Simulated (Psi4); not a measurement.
# NClO (nitrosyl chloride) at wB97X-V/cc-pVTZ

What is the energy change on altering one bond length of NClO (nitrosyl chloride) at wB97X-V/cc-pVTZ? 

Program for the calculation: Psi4 1.11.

8 further runs of the same task are left out: 8 that didn't finish.

**Experimental background.**

From NIST CCCBDB, for the gas: dipole moment 1.9 D.

The results are compared with them further down.

## 1. The molecule

NClO: 3 atoms, total charge 0, spin state singlet. SMILES: `O=NCl`. Geometry: relaxed at PBE0-D4/def2-TZVP.

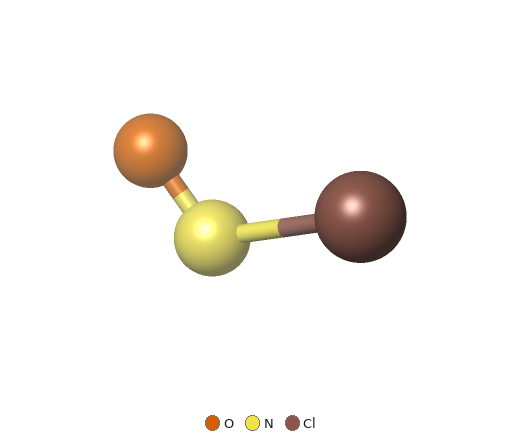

The structure, seen from a chosen angle (oxygen orange, nitrogen yellow, chlorine brown).

## 2. The energy at wB97X-V/cc-pVTZ

clno.xyz

```xyz
3
ClNO
O      1.000080    -0.338330     0.513880
N      0.052050    -0.599550    -0.035840
Cl    -1.052130     0.937900    -0.478040
```

job.py

```python
import psi4

psi4.set_memory(2200000000)
psi4.set_num_threads(1)
psi4.core.set_output_file('output.dat', False)

with open('clno.xyz') as f:
    atoms = ''.join(f.readlines()[2:])
mol = psi4.geometry('0 1\n' + atoms + 'symmetry c1\nno_reorient\nno_com')

psi4.set_options({
    'basis': 'cc-pVTZ',
    'puream': True,
    'e_convergence': 1e-09,
    'd_convergence': 1e-08,
    'scf_type': 'pk',
    'dft_radial_points': 99,
    'dft_spherical_points': 590,
})

result, w = psi4.energy('wb97x-v', return_wfn=True)
print(f'total energy {result:.8f} hartree = {result * 27.211386:.5f} eV')
```

The run is started by

```console
$ python job.py
```

output.dat:

```text
[...]
  Running in c1 symmetry.
[...]
  Nuclear repulsion =   86.249462462367376
[...]
  Multiplicity = 1
[...]
  Nalpha       = 16
  Nbeta        = 16
[...]
    Number of basis functions: 94
[...]
   @RKS iter   1:  -589.98183823795409   -4.65618e-01   3.97870e-03 DIIS/ADIIS
[...]
   @RKS iter  12:  -590.04050392795546   -1.45519e-11   9.80301e-09 DIIS
[...]
    Orbital Energies [Eh]
    ---------------------
    Doubly Occupied:
       1A   -101.538267     2A    -19.392401     3A    -14.650853
       4A     -9.554669     5A     -7.309780     6A     -7.302562
       7A     -7.301156     8A     -1.448272     9A     -0.962211
      10A     -0.827885    11A     -0.688555    12A     -0.684088
      13A     -0.661623    14A     -0.424060    15A     -0.419797
      16A     -0.396448
[...]
  @RKS Final Energy:  -590.04050392795546
   => Energetics <=
    Nuclear Repulsion Energy =             86.2494624623673758
    One-Electron Energy =                -983.5358596307819425
    Two-Electron Energy =                 339.4002025862789651
    DFT Exchange-Correlation Energy =     -32.2873546097375481
    Empirical Dispersion Energy =           0.0000000000000000
    VV10 Nonlocal Energy =                  0.1330452639177260
    Total Energy =                       -590.0405039279554558
[...]
 Multipole Moments:
 ------------------------------------------------------------------------------------
     Multipole            Electronic (a.u.)      Nuclear  (a.u.)        Total (a.u.)
 ------------------------------------------------------------------------------------
 L = 1.  Multiply by 2.5417464519 to convert [e a0] to [Debye]
 Dipole X            :         18.5261687          -17.9924982            0.5336705
 Dipole Y            :        -17.5771742           17.0846549           -0.4925193
 Dipole Z            :          8.3032239           -8.0625543            0.2406696
 Magnitude           :                                                    0.7650499
[...]
```

The script printed:

```text
total energy -590.04050393 hartree = -16055.81991 eV
```

It took 62 s on 1 thread of Intel Xeon at 2.50GHz (Skylake/Cascade Lake), shared host; peak memory 1 GiB.

## 3. The distorted shape at the same level

job.json

```json
{
  "schema_name": "qcschema_input",
  "schema_version": 1,
  "molecule": {
    "schema_name": "qcschema_molecule",
    "schema_version": 2,
    "symbols": ["O", "N", "Cl"],
    "geometry": [4.39374741, -4.12571622, 1.97383783, 2.60223035, -4.61935047, 0.93501759, -1.98823755, 1.77237413, -0.90336468],
    "molecular_charge": 0,
    "molecular_multiplicity": 1,
    "fix_symmetry": "c1",
    "fix_com": true,
    "fix_orientation": true
  },
  "driver": "energy",
  "model": {
    "method": "wb97x-v",
    "basis": "cc-pVTZ"
  },
  "keywords": {
    "puream": true,
    "e_convergence": 1e-09,
    "d_convergence": 1e-08,
    "scf_type": "pk",
    "dft_radial_points": 99,
    "dft_spherical_points": 590
  }
}
```

The run is started by

```console
$ psi4 --qcschema job.json -n 1 --memory 2200MB
```

stdout:

```text
[...]
  Running in c1 symmetry.
[...]
  Nuclear repulsion =   55.886660820285606
[...]
  Multiplicity = 1
[...]
  Nalpha       = 16
  Nbeta        = 16
[...]
    Number of basis functions: 94
[...]
   @RKS iter   1:  -589.74890271912898   -5.64136e-01   4.99889e-03 DIIS/ADIIS
[...]
   @RKS iter  27:  -589.91860219656314   -2.62617e-11   2.39246e-09 DIIS
[...]
    Orbital Energies [Eh]
    ---------------------
    Doubly Occupied:
       1A   -101.445870     2A    -19.542369     3A    -14.748905
       4A     -9.461813     5A     -7.216992     6A     -7.209121
       7A     -7.209120     8A     -1.560145     9A     -0.949454
      10A     -0.816125    11A     -0.787131    12A     -0.786284
      13A     -0.748820    14A     -0.332065    15A     -0.332063
      16A     -0.306157
[...]
  @RKS Final Energy:  -589.91860219656314
   => Energetics <=
    Nuclear Repulsion Energy =             55.8866608202856057
    One-Electron Energy =                -922.8550942447261605
    Two-Electron Energy =                 309.0916597013367664
    DFT Exchange-Correlation Energy =     -32.1776408505347788
    Empirical Dispersion Energy =           0.0000000000000000
    VV10 Nonlocal Energy =                  0.1358123770754888
    Total Energy =                       -589.9186021965631426
[...]
 Multipole Moments:
 ------------------------------------------------------------------------------------
     Multipole            Electronic (a.u.)      Nuclear  (a.u.)        Total (a.u.)
 ------------------------------------------------------------------------------------
 L = 1.  Multiply by 2.5417464519 to convert [e a0] to [Debye]
 Dipole X            :        -16.8880294           19.5655534            2.6775239
 Dipole Y            :         32.1575893          -35.2108228           -3.0532336
 Dipole Z            :         -5.8337517            6.9786262            1.1448745
 Magnitude           :                                                    4.2192544
[...]
```

The result, in JSON:

```text
{
 "driver": "energy",
 "model": {
  "method": "wb97x-v",
  "basis": "cc-pVTZ"
 },
 "success": true,
 "return_result": -589.9186021965631,
 "properties": {
  "calcinfo_nbasis": 94,
  "calcinfo_nmo": 94,
  "calcinfo_nalpha": 16,
  "calcinfo_nbeta": 16,
  "calcinfo_natom": 3,
  "nuclear_repulsion_energy": 55.886660820285606,
  "return_energy": -589.9186021965631,
  "scf_one_electron_energy": -922.8550942447262,
  "scf_two_electron_energy": 309.09165970133677,
  "scf_vv10_energy": 0.1358123770754888,
  "scf_xc_energy": -32.17764085053478,
  "scf_dipole_moment": [2.6775239439458858, -3.053233588906245, 1.1448745412633867],
  "scf_total_energy": -589.9186021965631,
  "scf_iterations": 27
 }
}
```

It took 1.7 min on 1 thread of Intel Xeon at 2.50GHz (Skylake/Cascade Lake), shared host; peak memory 0.94 GiB.

## 4. Summary of results

Level: wB97X-V/cc-pVTZ.

| quantity | value |
| --- | --- |
| first shape: total energy | -590.04050 Eh |
| first shape: dipole moment | 1.94 D |
| first shape: HOMO energy | -10.79 eV |
| first shape: LUMO energy | -1.07 eV |
| first shape: HOMO–LUMO gap | 9.72 eV |
| distorted shape: total energy | -589.91860 Eh |
| distorted shape: dipole moment | 10.72 D |
| distorted shape: HOMO energy | -8.33 eV |
| distorted shape: LUMO energy | -4.74 eV |
| distorted shape: HOMO–LUMO gap | 3.59 eV |
| energy change with the N2–Cl3 bond stretched from 1.944 to 4.276 Å | 3.317 eV |

**Reading.** One bond (distorted shape) is far stretched, which a spin-restricted single reference describes badly; a broken-symmetry solution may lie lower. With the N2–Cl3 bond stretched from 1.944 to 4.276 Å the energy rises by 3.32 eV (320 kJ/mol). The first shape isn't relaxed at this level, so the change isn't measured from a minimum. A restricted reference can't describe the breaking bond well at this length. The measured dipole moment is 1.90 D (NIST CCCBDB); the computed value is 0.04 D (2.3 %) too high.
